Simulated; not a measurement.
# Ga on the Al site in Al₃GaN₄: how the atoms around it move

Ga on the Al site in Al₃GaN₄, a crystal with space group Pm: neutral, in a supercell of 96 atoms. The atoms were relaxed with PBEsol.

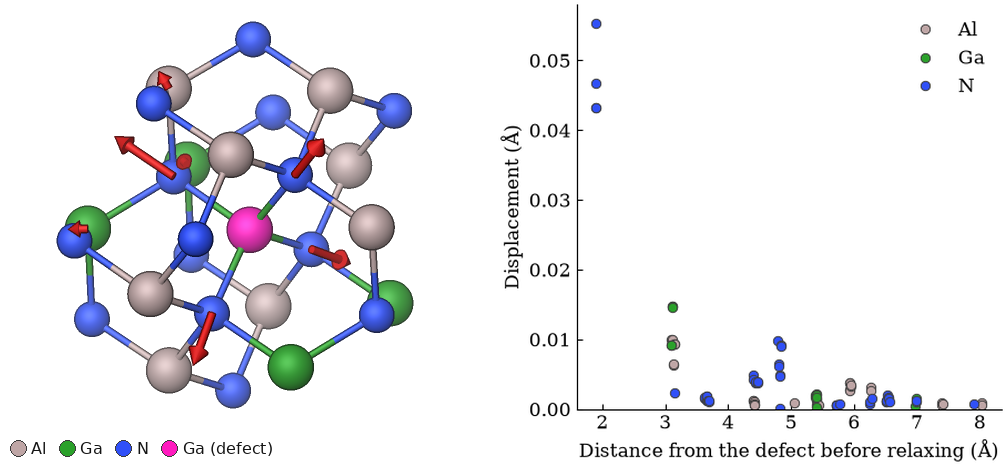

Left: the surroundings of the defect before relaxing, with arrows 27 times as long as the displacements. Right: how far each other atom moves.

The nearest neighbours of the Ga atom are four N. Their distance from it grows from 1.90 to 1.94 Å on average. The largest displacement of another atom is 0.06 Å; beyond 4.7 Å, half the shortest distance between a defect and its periodic image, no atom moves by more than 0.01 Å.

The run (relaxation of atoms, PBEsol, Al35Ga13N48, 96 atoms, k-mesh 1×1×1, cutoff 420 eV) took 98 s on 4 threads of Arm Neoverse V1, shared host.
